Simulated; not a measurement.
# C₄H₃IS: a few dozen steps of dynamics

Aim: follow C₄H₃IS for 20 steps with a Langevin thermostat (500 K) and see how far bonds stretch and how energy moves between motion and potential.

Program: an electronic-structure code, Gaussian basis. Level of theory: r2SCAN/def2-SVP with D4 dispersion. These are calculated values, not measurements.

### Step 1. The geometry

An earlier PBE0-D4 in a triple-zeta def2 set relaxation fixed the geometry. I takes the def2 core potential; no spin-orbit term is included.

SMILES `Ic1ccsc1`, 9 atoms, charge 0, spin multiplicity 1.

Atoms are counted from 1 here; the program's logs count them from 0.

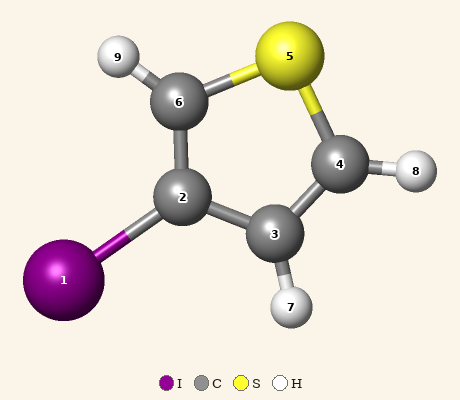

The structure; iodine purple, carbon grey, sulfur yellow, hydrogen white; atoms are numbered from 1 in the order of the file.

As a file:

```
I    -1.3309   -0.0969    2.6033
C    -0.4179    0.1081    0.7546
C     0.2267   -0.9628    0.0859
C     0.7450   -0.5672   -1.1098
S     0.4504    1.0843   -1.4126
C    -0.3784    1.2819    0.0645
H     0.2968   -1.9674    0.4782
H     1.2856   -1.1646   -1.8280
H    -0.7889    2.2381    0.3469
```

### Step 2. Dynamics

Contents of in.yaml:

```yaml
crystal:
  periodic: [false, false, false]
  atoms:
    - {symbol: I, position_ang: [-1.330895, -0.096905, 2.603286]}
    - {symbol: C, position_ang: [-0.417881, 0.108115, 0.754573]}
    - {symbol: C, position_ang: [0.226733, -0.962809, 0.085908]}
    - {symbol: C, position_ang: [0.745017, -0.567192, -1.109820]}
    - {symbol: S, position_ang: [0.450370, 1.084343, -1.412650]}
    - {symbol: C, position_ang: [-0.378371, 1.281884, 0.064460]}
    - {symbol: H, position_ang: [0.296843, -1.967392, 0.478228]}
    - {symbol: H, position_ang: [1.285593, -1.164569, -1.828004]}
    - {symbol: H, position_ang: [-0.788908, 2.238126, 0.346919]}
basis:
  gaussian: {orbitals: def2-SVP}
hamiltonian: {xc: {name: r2SCAN}, dispersion: d4}
md: {timestep: 0.5 fs, n_steps: 20, ensemble: nvt_langevin, temperature: 500, initial_velocities: maxwell_boltzmann, friction: 0.01, seed: 384}
```

On the command line:

```sh
dft run in.yaml --threads 4 --pin off --events-out ev --progress --plain --max-ram 10444MiB
```

What it wrote:

```text
Functional definition: r2SCAN
  name "r2SCAN"
  cite "Furness, Kaplan, Ning, Perdew & Sun, J. Phys. Chem. Lett. 11, 8208 (2020) doi:10.1021/acs.jpclett.0c02405"
  cite "Furness, Kaplan, Ning, Perdew & Sun, J. Phys. Chem. Lett. 11, 9248 (2020) doi:10.1021/acs.jpclett.0c03077"
  parent r2scan
  parameter k0 = 0.174
  parameter k1 = 0.065
  parameter a1 = 4.9479
  exchange = r2scan_x(k0 = k0, k1 = k1, a1 = a1)
  correlation = r2scan_c
1327 factors; their error is unknown
mean field evaluation 1: about -23113.0982 eV, gradient 6.9e1 eV
mean field evaluation 2: about -23077.8368 eV, gradient 1.3e2 eV
mean field evaluation 4: about -23125.2162 eV, gradient 1.8e1 eV
mean field evaluation 8: about -23126.0581 eV, gradient 2.7e-1 eV
mean field evaluation 16: about -23125.9965 eV, gradient 2.3e-3 eV
mean field -23125.99646144 eV, -849.8646945947 hartree, gradient 4.9e-6 eV, S^2 0.000000; 0 other end points of the search recorded, 0 dependent functions left out
the calculation of the forces begins
reference -23125.99646986 eV, -849.8646949038 hartree; 34, 34 occupied and 81, 81 virtual orbitals, 1327 factors
md step     0: t =     0.00 fs  T =   444.4 K  F+E_penalty+E_count = -23126.07361946 eV  E_kin = 0.517040 eV  (32 SCF iters)
these checks for a lower state are left out or cut short: starts, cluster_reference, orbital_swaps, neighbouring_geometries, increment
1327 factors; their error is unknown
mean field -23125.99321686 eV, -849.8645753583 hartree, gradient 1.1e-5 eV, S^2 0.000000; 0 other end points of the search recorded, 0 dependent functions left out
the calculation of the forces begins
reference -23125.99322527 eV, -849.8645756676 hartree; 34, 34 occupied and 81, 81 virtual orbitals, 1327 factors
md step     1: t =     0.50 fs  T =   469.8 K  F+E_penalty+E_count = -23126.07037553 eV  E_kin = 0.546593 eV  (34 SCF iters)
these checks for a lower state are left out or cut short: starts, cluster_reference, orbital_swaps, neighbouring_geometries, increment
1327 factors; their error is unknown
mean field evaluation 32: about -23125.9663 eV, gradient 1.0e-4 eV
mean field -23125.96627357 eV, -849.8635852108 hartree, gradient 1.1e-5 eV, S^2 0.000000; 0 other end points of the search recorded, 0 dependent functions left out
the calculation of the forces begins
reference -23125.96628199 eV, -849.8635855203 hartree; 34, 34 occupied and 81, 81 virtual orbitals, 1327 factors
md step     2: t =     1.00 fs  T =   453.8 K  F+E_penalty+E_count = -23126.04343547 eV  E_kin = 0.527973 eV  (34 SCF iters)
these checks for a lower state are left out or cut short: starts, cluster_reference, orbital_swaps, neighbouring_geometries, increment
1327 factors; their error is unknown
mean field -23125.92511442 eV, -849.8620726398 hartree, gradient 1.2e-5 eV, S^2 0.000000; 0 other end points of the search recorded, 0 dependent functions left out
the calculation of the forces begins
reference -23125.92512284 eV, -849.8620729494 hartree; 34, 34 occupied and 81, 81 virtual orbitals, 1327 factors
md step     3: t =     1.50 fs  T =   443.8 K  F+E_penalty+E_count = -23126.00228182 eV  E_kin = 0.516249 eV  (34 SCF iters)
these checks for a lower state are left out or cut short: starts, cluster_reference, orbital_swaps, neighbouring_geometries, increment
1327 factors; their error is unknown
mean field -23125.87975395 eV, -849.8604056733 hartree, gradient 1.2e-5 eV, S^2 0.000000; 0 other end points of the search recorded, 0 dependent functions left out
the calculation of the forces begins
reference -23125.87976238 eV, -849.8604059830 hartree; 34, 34 occupied and 81, 81 virtual orbitals, 1327 factors
md step     4: t =     2.00 fs  T =   420.6 K  F+E_penalty+E_count = -23125.95692725 eV  E_kin = 0.489344 eV  (33 SCF iters)
these checks for a lower state are left out or cut short: starts, cluster_reference, orbital_swaps, neighbouring_geometries, increment
1327 factors; their error is unknown
mean field -23125.83788954 eV, -849.8588671847 hartree, gradient 1.3e-5 eV, S^2 0.000000; 0 other end points of the search recorded, 0 dependent functions left out
the calculation of the forces begins
reference -23125.83789797 eV, -849.8588674944 hartree; 34, 34 occupied and 81, 81 virtual orbitals, 1327 factors
md step     5: t =     2.50 fs  T =   421.9 K  F+E_penalty+E_count = -23125.91506796 eV  E_kin = 0.490867 eV  (33 SCF iters)
these checks for a lower state are left out or cut short: starts, cluster_reference, orbital_swaps, neighbouring_geometries, increment
1327 factors; their error is unknown
mean field -23125.80749718 eV, -849.8577502861 hartree, gradient 1.3e-5 eV, S^2 0.000000; 0 other end points of the search recorded, 0 dependent functions left out
the calculation of the forces begins
reference -23125.80750561 eV, -849.8577505957 hartree; 34, 34 occupied and 81, 81 virtual orbitals, 1327 factors
md step     6: t =     3.00 fs  T =   361.9 K  F+E_penalty+E_count = -23125.88467845 eV  E_kin = 0.421004 eV  (33 SCF iters)
these checks for a lower state are left out or cut short: starts, cluster_reference, orbital_swaps, neighbouring_geometries, increment
1327 factors; their error is unknown
mean field evaluation 64: about -23125.8549 eV, gradient 8.1e-1 eV
mean field -23125.79368793 eV, -849.8572428055 hartree, gradient 1.3e-5 eV, S^2 0.000000; 0 other end points of the search recorded, 0 dependent functions left out
the calculation of the forces begins
reference -23125.79369635 eV, -849.8572431150 hartree; 34, 34 occupied and 81, 81 virtual orbitals, 1327 factors
md step     7: t =     3.50 fs  T =   359.4 K  F+E_penalty+E_count = -23125.87086833 eV  E_kin = 0.418119 eV  (34 SCF iters)
these checks for a lower state are left out or cut short: starts, cluster_reference, orbital_swaps, neighbouring_geometries, increment
1327 factors; their error is unknown
mean field -23125.79230519 eV, -849.8571919908 hartree, gradient 1.3e-5 eV, S^2 0.000000; 0 other end points of the search recorded, 0 dependent functions left out
the calculation of the forces begins
reference -23125.79231361 eV, -849.8571923000 hartree; 34, 34 occupied and 81, 81 virtual orbitals, 1327 factors
md step     8: t =     4.00 fs  T =   407.9 K  F+E_penalty+E_count = -23125.86948261 eV  E_kin = 0.474535 eV  (33 SCF iters)
these checks for a lower state are left out or cut short: starts, cluster_reference, orbital_swaps, neighbouring_geometries, increment
1327 factors; their error is unknown
mean field -23125.79610068 eV, -849.8573314723 hartree, gradient 1.3e-5 eV, S^2 0.000000; 0 other end points of the search recorded, 0 dependent functions left out
the calculation of the forces begins
reference -23125.79610908 eV, -849.8573317812 hartree; 34, 34 occupied and 81, 81 virtual orbitals, 1327 factors
md step     9: t =     4.50 fs  T =   416.6 K  F+E_penalty+E_count = -23125.87327735 eV  E_kin = 0.484659 eV  (33 SCF iters)
these checks for a lower state are left out or cut short: starts, cluster_reference, orbital_swaps, neighbouring_geometries, increment
1327 factors; their error is unknown
mean field -23125.79431945 eV, -849.8572660134 hartree, gradient 1.3e-5 eV, S^2 0.000000; 0 other end points of the search recorded, 0 dependent functions left out
the calculation of the forces begins
reference -23125.79432785 eV, -849.8572663220 hartree; 34, 34 occupied and 81, 81 virtual orbitals, 1327 factors
md step    10: t =     5.00 fs  T =   393.5 K  F+E_penalty+E_count = -23125.87149984 eV  E_kin = 0.457826 eV  (33 SCF iters)
these checks for a lower state are left out or cut short: starts, cluster_reference, orbital_swaps, neighbouring_geometries, increment
1327 factors; their error is unknown
mean field evaluation 96: about -23125.7771 eV, gradient 1.4e-3 eV
mean field -23125.77713853 eV, -849.8566346264 hartree, gradient 1.3e-5 eV, S^2 0.000000; 0 other end points of the search recorded, 0 dependent functions left out
the calculation of the forces begins
reference -23125.77714692 eV, -849.8566349347 hartree; 34, 34 occupied and 81, 81 virtual orbitals, 1327 factors
md step    11: t =     5.50 fs  T =   379.7 K  F+E_penalty+E_count = -23125.85432601 eV  E_kin = 0.441774 eV  (33 SCF iters)
these checks for a lower state are left out or cut short: starts, cluster_reference, orbital_swaps, neighbouring_geometries, increment
1327 factors; their error is unknown
mean field -23125.74143032 eV, -849.8553223739 hartree, gradient 1.3e-5 eV, S^2 0.000000; 0 other end points of the search recorded, 0 dependent functions left out
the calculation of the forces begins
reference -23125.74143871 eV, -849.8553226819 hartree; 34, 34 occupied and 81, 81 virtual orbitals, 1327 factors
md step    12: t =     6.00 fs  T =   344.0 K  F+E_penalty+E_count = -23125.81862944 eV  E_kin = 0.400196 eV  (34 SCF iters)
these checks for a lower state are left out or cut short: starts, cluster_reference, orbital_swaps, neighbouring_geometries, increment
1327 factors; their error is unknown
mean field -23125.68694268 eV, -849.8533199899 hartree, gradient 1.5e-5 eV, S^2 0.000000; 0 other end points of the search recorded, 0 dependent functions left out
the calculation of the forces begins
reference -23125.68695106 eV, -849.8533202977 hartree; 34, 34 occupied and 81, 81 virtual orbitals, 1327 factors
md step    13: t =     6.50 fs  T =   295.8 K  F+E_penalty+E_count = -23125.76415655 eV  E_kin = 0.344111 eV  (35 SCF iters)
these checks for a lower state are left out or cut short: starts, cluster_reference, orbital_swaps, neighbouring_geometries, increment
1327 factors; their error is unknown
mean field -23125.62274203 eV, -849.8509606594 hartree, gradient 1.5e-5 eV, S^2 0.000000; 0 other end points of the search recorded, 0 dependent functions left out
the calculation of the forces begins
reference -23125.62275040 eV, -849.8509609669 hartree; 34, 34 occupied and 81, 81 virtual orbitals, 1327 factors
md step    14: t =     7.00 fs  T =   225.9 K  F+E_penalty+E_count = -23125.69996884 eV  E_kin = 0.262807 eV  (34 SCF iters)
these checks for a lower state are left out or cut short: starts, cluster_reference, orbital_swaps, neighbouring_geometries, increment
1327 factors; their error is unknown
mean field -23125.56841463 eV, -849.8489641644 hartree, gradient 1.5e-5 eV, S^2 0.000000; 0 other end points of the search recorded, 0 dependent functions left out
the calculation of the forces begins
reference -23125.56842299 eV, -849.8489644718 hartree; 34, 34 occupied and 81, 81 virtual orbitals, 1327 factors
md step    15: t =     7.50 fs  T =   168.1 K  F+E_penalty+E_count = -23125.64564997 eV  E_kin = 0.195602 eV  (35 SCF iters)
these checks for a lower state are left out or cut short: starts, cluster_reference, orbital_swaps, neighbouring_geometries, increment
1327 factors; their error is unknown
mean field evaluation 128: about -23125.6002 eV, gradient 8.4e-4 eV
mean field -23125.53824010 eV, -849.8478552707 hartree, gradient 1.5e-5 eV, S^2 0.000000; 0 other end points of the search recorded, 0 dependent functions left out
the calculation of the forces begins
reference -23125.53824846 eV, -849.8478555779 hartree; 34, 34 occupied and 81, 81 virtual orbitals, 1327 factors
md step    16: t =     8.00 fs  T =   140.3 K  F+E_penalty+E_count = -23125.61547969 eV  E_kin = 0.163272 eV  (36 SCF iters)
these checks for a lower state are left out or cut short: starts, cluster_reference, orbital_swaps, neighbouring_geometries, increment
1327 factors; their error is unknown
mean field -23125.53998608 eV, -849.8479194346 hartree, gradient 1.6e-5 eV, S^2 0.000000; 0 other end points of the search recorded, 0 dependent functions left out
the calculation of the forces begins
reference -23125.53999444 eV, -849.8479197418 hartree; 34, 34 occupied and 81, 81 virtual orbitals, 1327 factors
md step    17: t =     8.50 fs  T =   151.8 K  F+E_penalty+E_count = -23125.61722621 eV  E_kin = 0.176623 eV  (36 SCF iters)
these checks for a lower state are left out or cut short: starts, cluster_reference, orbital_swaps, neighbouring_geometries, increment
1327 factors; their error is unknown
mean field -23125.56829207 eV, -849.8489596604 hartree, gradient 1.5e-5 eV, S^2 0.000000; 0 other end points of the search recorded, 0 dependent functions left out
the calculation of the forces begins
reference -23125.56830043 eV, -849.8489599677 hartree; 34, 34 occupied and 81, 81 virtual orbitals, 1327 factors
1327 factors; their error is unknown
mean field evaluation 160: about -23125.5682 eV, gradient 2.5e-1 eV
mean field -23125.56829207 eV, -849.8489596604 hartree, gradient 1.8e-5 eV, S^2 0.000000; 1 other end points of the search recorded, 0 dependent functions left out
the calculation of the forces begins
reference -23125.56830043 eV, -849.8489599677 hartree; 34, 34 occupied and 81, 81 virtual orbitals, 1327 factors
md step    18: t =     9.00 fs  T =   171.4 K  F+E_penalty+E_count = -23125.64552766 eV  E_kin = 0.199415 eV  (33 SCF iters)
these checks for a lower state are left out or cut short: starts, cluster_reference, orbital_swaps, neighbouring_geometries, increment
1327 factors; their error is unknown
mean field -23125.60669488 eV, -849.8503709377 hartree, gradient 1.5e-5 eV, S^2 0.000000; 0 other end points of the search recorded, 0 dependent functions left out
the calculation of the forces begins
reference -23125.60670325 eV, -849.8503712450 hartree; 34, 34 occupied and 81, 81 virtual orbitals, 1327 factors
md step    19: t =     9.50 fs  T =   200.3 K  F+E_penalty+E_count = -23125.68392238 eV  E_kin = 0.233014 eV  (35 SCF iters)
these checks for a lower state are left out or cut short: starts, cluster_reference, orbital_swaps, neighbouring_geometries, increment
1327 factors; their error is unknown
mean field -23125.64074674 eV, -849.8516223203 hartree, gradient 1.5e-5 eV, S^2 0.000000; 0 other end points of the search recorded, 0 dependent functions left out
the calculation of the forces begins
reference -23125.64075510 eV, -849.8516226278 hartree; 34, 34 occupied and 81, 81 virtual orbitals, 1327 factors
1327 factors; their error is unknown
mean field evaluation 192: about -23125.7018 eV, gradient 7.7e-1 eV
mean field -23125.64074674 eV, -849.8516223203 hartree, gradient 1.8e-5 eV, S^2 0.000000; 1 other end points of the search recorded, 0 dependent functions left out
the calculation of the forces begins
reference -23125.64075510 eV, -849.8516226278 hartree; 34, 34 occupied and 81, 81 virtual orbitals, 1327 factors
md step    20: t =    10.00 fs  T =   225.1 K  F+E_penalty+E_count = -23125.71796671 eV  E_kin = 0.261907 eV  (34 SCF iters)
Total energy: -23125.71797508 eV, -849.8544604094 hartree
Atom 0 at    -1.325174    -0.112967     2.601734 Å, force    -0.407304     0.001678     0.606475 eV/Å
Atom 1 at    -0.451252     0.114732     0.731163 Å, force     0.137704     1.238798     0.623420 eV/Å
Atom 2 at     0.245209    -0.976893     0.164213 Å, force    -0.345276     1.459171    -1.552575 eV/Å
Atom 3 at     0.696701    -0.535746    -1.082212 Å, force     1.513303    -1.204454     0.008943 eV/Å
Atom 4 at     0.440457     1.102900    -1.440358 Å, force    -0.927484     0.888752     1.293727 eV/Å
Atom 5 at    -0.399655     1.367410     0.112726 Å, force     0.679012    -2.835285    -1.007484 eV/Å
Atom 6 at     0.285819    -1.938999     0.660050 Å, force     0.304104    -0.336551    -0.267991 eV/Å
Atom 7 at     1.454107    -0.980699    -1.759585 Å, force    -0.629160    -0.339686     0.320790 eV/Å
Atom 8 at    -0.964996     2.208407     0.429440 Å, force    -0.324899     1.127577    -0.025306 eV/Å
Dipole moment:     0.140805    -0.033442    -0.195692 e Å
```

Run time: 65 s. Hardware: 4 threads of Arm Neoverse V1, shared host.

### Step 3. The trajectory

Step by step, with energies from the first frame:

| time (fs) | T (K) | potential (meV) | C3–H7 (Å) |
| --- | --- | --- | --- |
| 0.0 | 444 | 0.0 | 1.081 |
| 0.5 | 470 | 3.2 | 1.099 |
| 1.0 | 454 | 30.2 | 1.117 |
| 1.5 | 444 | 71.3 | 1.131 |
| 2.0 | 421 | 116.7 | 1.143 |
| 2.5 | 422 | 158.6 | 1.150 |
| 3.0 | 362 | 188.9 | 1.153 |
| 3.5 | 359 | 202.8 | 1.150 |
| 4.0 | 408 | 204.1 | 1.142 |
| 4.5 | 417 | 200.3 | 1.129 |
| 5.0 | 394 | 202.1 | 1.112 |
| 5.5 | 380 | 219.3 | 1.094 |
| 6.0 | 344 | 255.0 | 1.074 |
| 6.5 | 296 | 309.5 | 1.055 |
| 7.0 | 226 | 373.6 | 1.039 |
| 7.5 | 168 | 428.0 | 1.030 |
| 8.0 | 140 | 458.1 | 1.029 |
| 8.5 | 152 | 456.4 | 1.035 |
| 9.0 | 171 | 428.1 | 1.047 |
| 9.5 | 200 | 389.7 | 1.064 |
| 10.0 | 225 | 355.7 | 1.083 |

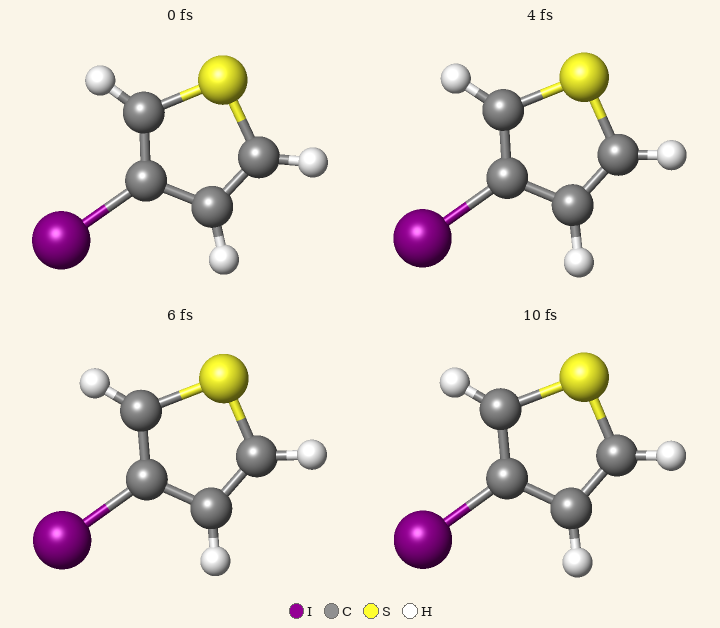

Four frames; sticks are those of the first frame.

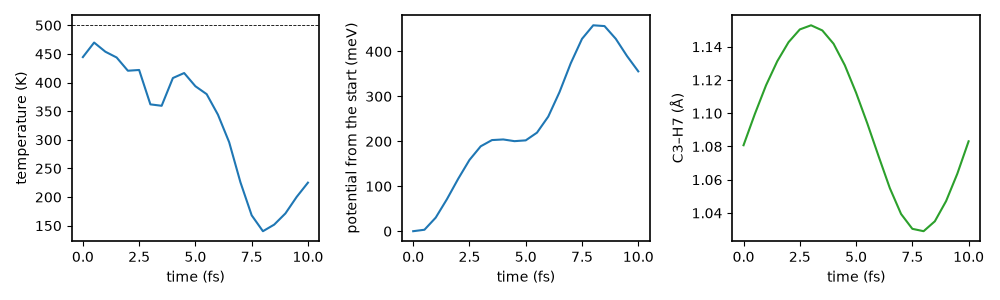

Temperature (the set value dashed), potential energy and the bond that swings most.

Positions (Å) and forces (eV/Å) at 10.0 fs:

```xyz
9

I    -1.325   -0.113    2.602   -0.407    0.002    0.606
C    -0.451    0.115    0.731    0.138    1.239    0.623
C     0.245   -0.977    0.164   -0.345    1.459   -1.553
C     0.697   -0.536   -1.082    1.513   -1.204    0.009
S     0.440    1.103   -1.440   -0.927    0.889    1.294
C    -0.400    1.367    0.113    0.679   -2.835   -1.007
H     0.286   -1.939    0.660    0.304   -0.337   -0.268
H     1.454   -0.981   -1.760   -0.629   -0.340    0.321
H    -0.965    2.208    0.429   -0.325    1.128   -0.025
```

### Step 4. What came out

```
                         quantity                          value
                           length             20 steps of 0.5 fs
temperature, first and last frame                     444, 225 K
         temperature, second half  mean 245 K, from 140 to 394 K
           swing of the potential                        458 meV
                   range of C3–H7               1.029 to 1.153 Å
```

The temperature starts at 444 K and ranges from 140 to 470 K; in so small a system it swings widely. The first value differs from the one set because the log counts other degrees of freedom than the draw of velocities did. C3–H7 swings most, by 0.12 Å; no bond breaks. A run of 10 fs gives no averages.
